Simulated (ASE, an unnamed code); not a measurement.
**Molecular dynamics of H6C5N3ClO (Pnma) (128 atoms)**

Wanted: a short trajectory of H6C5N3ClO (Pnma) (128 atoms) with its pair distributions.

Calculated with the unnamed code; Kohn-Sham DFT, PBE+D3(BJ), PAW (set soft_2), plane waves.

## (1) Starting point

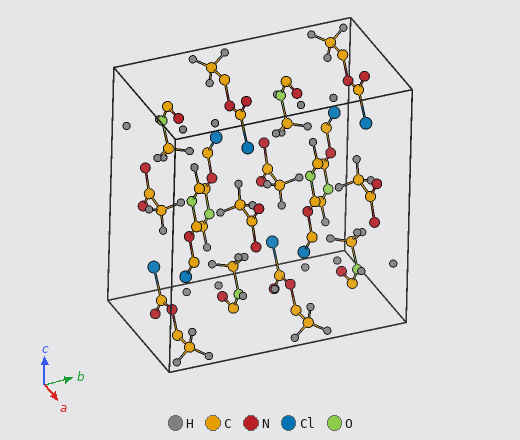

Start, viewed from a free direction; hydrogen grey, carbon orange, nitrogen red, chlorine blue, oxygen green. Bonds to atoms that aren't drawn are left out. Some periodic images of atoms are drawn too.

The cell holds 128 atoms: 48 H, 40 C, 24 N, 8 Cl and 8 O. Its edges and angles: a = 7.636 Å, b = 13.134 Å, c = 13.746 Å, α = 90.0°, β = 90.0°, γ = 90.0°. It derives from H6C5N3ClO (Pnma), repeated 1×2×1. H6C5N3ClO, space group Pnma, structure from the Crystallography Open Database, 1 x 2 x 1 conventional cells; every coordinate displaced by a Gaussian of 0.01 Å; bonds to H set to neutron lengths (C-H 1.089, N-H 1.015, O-H 0.983, B-H 1.19 Å) where the listed ones are shorter.

Limits known from the start: The Brillouin zone is sampled at Γ only, in a cell whose shortest periodic width is 8 Å.

## (2) Single point at the start

A single point comes first, to see the forces before anything moves.

The input, input.yaml:

```yaml
crystal:
  lattice:
    - [7.6358, 0.0, 0.0]
    - [0.0, 13.1342, 0.0]
    - [0.0, 0.0, 13.746]
  atoms:
    - { symbol: H, position: [0.34937, 0.12608, 0.69495] }
    - { symbol: H, position: [0.15243, 0.37477, 0.19415] }
    - { symbol: H, position: [0.64987, 0.37476, 0.3056] }
    - { symbol: H, position: [0.84516, 0.12555, 0.80576] }
    - { symbol: H, position: [0.51307, 0.05701, 0.75772] }
    - { symbol: H, position: [0.98419, 0.44264, 0.25883] }
    - { symbol: H, position: [0.48664, 0.30793, 0.23982] }
    - { symbol: H, position: [0.01462, 0.19334, 0.7404] }
    - { symbol: H, position: [0.48527, 0.44438, 0.24125] }
    - { symbol: H, position: [0.01605, 0.05634, 0.74198] }
    - { symbol: H, position: [0.51404, 0.19292, 0.75871] }
    - { symbol: H, position: [0.98593, 0.30779, 0.25842] }
    - { symbol: H, position: [0.88242, 0.12459, 0.11022] }
    - { symbol: H, position: [0.61834, 0.37572, 0.61121] }
    - { symbol: H, position: [0.12139, 0.37583, 0.88998] }
    - { symbol: H, position: [0.37938, 0.12508, 0.38982] }
    - { symbol: H, position: [0.90001, 0.19335, 0.99788] }
    - { symbol: H, position: [0.60175, 0.30619, 0.49746] }
    - { symbol: H, position: [0.10132, 0.44184, 0.00082] }
    - { symbol: H, position: [0.39916, 0.05779, 0.50154] }
    - { symbol: H, position: [0.10234, 0.30669, 0.00141] }
    - { symbol: H, position: [0.39575, 0.19305, 0.50104] }
    - { symbol: H, position: [0.899, 0.05802, 0.9994] }
    - { symbol: H, position: [0.6025, 0.44166, 0.50004] }
    - { symbol: C, position: [0.3818, 0.12528, 0.09077] }
    - { symbol: C, position: [0.12107, 0.3751, 0.59086] }
    - { symbol: C, position: [0.62068, 0.37523, 0.90938] }
    - { symbol: C, position: [0.87812, 0.12523, 0.4084] }
    - { symbol: C, position: [0.40378, 0.12371, 0.93085] }
    - { symbol: C, position: [0.09639, 0.37471, 0.42911] }
    - { symbol: C, position: [0.59499, 0.37409, 0.07043] }
    - { symbol: C, position: [0.90624, 0.125, 0.56964] }
    [... 90 atom lines left out ...]
    - { symbol: Cl, position: [0.75176, 0.87385, 0.80568] }
    - { symbol: Cl, position: [0.74965, 0.6255, 0.30531] }
    - { symbol: O, position: [0.32145, 0.62478, 0.8455] }
    - { symbol: O, position: [0.17769, 0.87604, 0.34487] }
    - { symbol: O, position: [0.67822, 0.87399, 0.1553] }
    - { symbol: O, position: [0.8208, 0.62518, 0.65429] }
kpoints:
  mp_grid: { grid: [1, 1, 1] }
hamiltonian:
  xc: pbe
  dispersion: d3bj
scf:
  occupations: { method: fixed }
output:
  forces: true
```

Command:

```sh
dft run input.yaml --threads 4 --pin off --max-ram 8192MiB --backend cpu --events-out ev --progress --plain --runs-dir out
```

Numbers of over 12 decimals in the logs are rounded to 6 here.

Log:

```text
Engine: dft, aarch64-unknown-linux-gnu
Pseudopotentials: kind: paw
Pseudopotential: H, paw, valence charge 1, recommended cutoff 420 eV (normal), H.paw
Pseudopotential: C, paw, valence charge 4, recommended cutoff 420 eV (normal), C.paw
Pseudopotential: N, paw, valence charge 5, recommended cutoff 420 eV (normal), N.paw
Pseudopotential: Cl, paw, valence charge 7, recommended cutoff 420 eV (normal), Cl.paw
Pseudopotential: O, paw, valence charge 6, recommended cutoff 420 eV (normal), O.paw
[... 5 lines on functional and potentials left out ...]
Crystal: 128 atoms, lattice volume = 1378.588 Å³
Basis set: ecut = 420 eV, 26943 PW (Γ), exchange–correlation on 108×180×192 points (8 copies of the dense FFT grid, shifted against one another)
Bands: 344, of which v1, the nominal top of the filled ones, is band 216 counted from 1 (215 counted from 0)
Symmetry: 1 space group operations
Space group: P1 (ITA 1), of the structure as read, at distance tolerance 1.1e-4 Å
k-points: 1
[... 11 lines on functional and potentials left out ...]
Initial density: superposition of atomic densities (neutral atoms: chi_scale 0, normalization atom), corrected by the library's trained network
Initial wavefunctions: pseudopotential atomic-orbital guess
Functional: x = pbe(κ = 0.804, μ = 0.219515), c = pbe(β = 0.066725)
SCF iter   1: F=—  HF=-33199.986862 eV  |F-HF|=—  |Δ(HF+E_count)|=         —  Δρ=5.79e-3  dr2=4.77e-1  ethr=1.77e-3  ⟨swp⟩=5.0  Hψ=1101  notcnv=0  defer=126
preconditioner: auto → Resta (q_TF=auto, 2.249 Å⁻¹)  ε∞=2.7  [insulator: Δε(μ)=3.621 eV  Ē_g=16.031 eV  n_scr=272 (ndim 8)  ℏωp=20.8 eV  f_vac=0.126  ε∞_Penn≈2.7]
SCF iter   2: F=—  HF=-33199.888558 eV  |F-HF|=—  |Δ(HF+E_count)|=   9.83e-2  Δρ=3.01e-3  dr2=1.00e-1  ethr=1.10e-4  ⟨swp⟩=2.0  Hψ=439  notcnv=0  defer=126
SCF iter   3: F=—  HF=-33199.876971 eV  |F-HF|=—  |Δ(HF+E_count)|=   1.16e-2  Δρ=1.16e-3  dr2=2.13e-2  ethr=2.32e-5  ⟨swp⟩=2.0  Hψ=418  notcnv=0  defer=62
automatic band count: iteration 3 solves 280 bands in place of 344: the levels show a gap, and the empty bands left out lie too high to hold charge; the band table lists the bands solved (type scf.n_extra_bands for more)
SCF iter   4: F=—  HF=-33199.874040 eV  |F-HF|=—  |Δ(HF+E_count)|=   2.93e-3  Δρ=3.81e-4  dr2=2.14e-3  ethr=4.93e-6  ⟨swp⟩=2.0  Hψ=424  notcnv=0  defer=62
SCF iter   5: F=—  HF=-33199.874225 eV  |F-HF|=—  |Δ(HF+E_count)|=   1.85e-4  Δρ=1.51e-4  dr2=3.13e-4  ethr=4.96e-7  ⟨swp⟩=2.0  Hψ=426  notcnv=0  defer=62
SCF iter   6: F=—  HF=-33199.874354 eV  |F-HF|=—  |Δ(HF+E_count)|=   1.29e-4  Δρ=5.63e-5  dr2=4.18e-5  ethr=7.25e-8  ⟨swp⟩=2.0  Hψ=437  notcnv=0  defer=58
SCF iter   7: F=—  HF=-33199.874038 eV  |F-HF|=—  |Δ(HF+E_count)|=   3.16e-4  Δρ=2.42e-5  dr2=6.88e-6  ethr=9.67e-9  ⟨swp⟩=2.0  Hψ=496  notcnv=0  defer=58
SCF iter   8: F=—  HF=-33199.874040 eV  |F-HF|=—  |Δ(HF+E_count)|=   1.47e-6  Δρ=7.39e-6  dr2=6.51e-7  ethr=1.59e-9  ⟨swp⟩=2.0  Hψ=438  notcnv=0  defer=58
SCF iter   9: F=-33199.874040 eV  HF=-33199.874040 eV  |F-HF|=5.41e-8  |Δ(HF+E_count)|=   6.30e-7  Δρ=2.32e-6  dr2=8.42e-8  ethr=2.31e-11  ⟨swp⟩=4.0  Hψ=886  notcnv=0
SCF 1 converged in 9 iterations: F = -33199.874040 eV  dr2 = 8.42e-8
  greatest PAW one-centre occupation: 0.911 electrons in one spin orbital (limit 2), on the Cl atom at site 59 (counted from 0), in its partial waves of l = 0
SCF converged after 9 iterations
Free energy (F): -33199.874040 eV
Harris-Foulkes:  -33199.874040 eV  (|F-HF|=5.41e-8)
Internal energy: -33199.874040 eV  (E = F + TS)
E sigma→0 (E₀):  -33199.874040 eV
Fermi energy:    0.321219 eV
--- Per-component energies (eV) ---
  E_band       = -2927.634014
  E_kinetic    = 10115.535871
  E_local      = -29428.146126  (includes V_loc(G=0)·N_el)
  E_nonlocal   = 2893.215669
  E_hartree    = 10484.575304
  E_xc         = -5205.443095
  E_vxc        = -6446.013455  (∫ρ·V_xc dr)
  E_paw        = -13599.399584  (= ΣΔE_a)
  E_vpaw       = -1031.334920  (= ΣTr[D̂ρ^β])
  E_aug_tail   = -0.043504  (compensation charges beyond the density's cutoff)
  E_ewald      = -8450.247550
  E_disp       = -9.921026  (pairwise vdW)
  E_smearing   = -0.000000  (= −TS)
  E_closure    = -0.000000  (closes the sum)
  Σ components = -33199.874040   (vs F -33199.874040, Δ=0.00e0)
--- Forces (eV/Å), atoms counted from 1 ---
  atom   1  H     -0.75004575    -0.04044736    -0.12582894
  atom   2  H      0.30983950     0.02323618     0.47635432
  atom   3  H      0.77637567     0.00842205     0.22178627
  atom   4  H     -0.11166900     0.06215631    -0.53683543
  atom   5  H      0.15926325    -0.18736505     0.02499688
  atom   6  H      0.33643718    -0.27911783     0.05072468
  atom   7  H     -0.31190423    -0.18519120     0.22063799
  atom   8  H      0.00767090     0.10929271     0.03883842
  atom   9  H      0.19349692    -0.34138422     0.05738782
  atom  10  H     -0.50384595     0.70700793     0.01321748
  atom  11  H     -0.00093786    -0.11212774     0.03951539
  atom  12  H     -0.01759811    -0.15554306     0.05886839
  atom  13  H     -0.07239552     0.06770688     0.00841014
  atom  14  H      0.13310292    -0.12770659    -0.57103640
[...]
atom 127  O      0.00894292     0.04934605    -0.18943573
  atom 128  O      0.34613585    -0.00233139     0.71870748
  max |Σ_I F_I| component: 1.16e-4 eV/Å
```

Run time: 7.8 s. Hardware: 4 threads of Arm Neoverse V2, shared host; peak memory 1.6 GiB; 30 s of CPU time.

The column dr2 measures how far the density is from self-consistency, as an energy; F and HF (Harris–Foulkes) agree once it is small.

Read from the output:

| Item | Value |
| --- | --- |
| free energy | -33199.8740 eV |
| free energy per atom | -259.3740 eV/atom |
| SCF cycles | 9 |
| r.m.s. force component | 0.5049 eV/Å |
| longest force | 2.597 eV/Å |
| Fermi energy | 0.3212 eV |

The r.m.s. force component of 0.50 eV/Å sets the starting point.

Length of the force by element:

| element | coordination | atoms | mean length of the force (eV/Å) | spread | least | most |
| --- | --- | --- | --- | --- | --- | --- |
| C | all | 40 | 1.17 | 0.530 | 0.174 | 2.60 |
| Cl | all | 8 | 0.278 | 0.249 | 0.0704 | 0.901 |
| H | all | 48 | 0.500 | 0.243 | 0.0995 | 0.970 |
| N | all | 24 | 0.662 | 0.286 | 0.116 | 1.31 |
| O | all | 8 | 0.625 | 0.299 | 0.196 | 1.01 |

(Part 1 of 3 ends here.)

[Logs are printed without paths, hosts, clocks, repeated set-up lines and the standing remarks that a program may print on its own settings, such as how far it seeks lower states.]

[Hosts, paths, dates, database ids (printed as entryN), source tags and the programs' standing remarks are cut or masked in the printed files.]
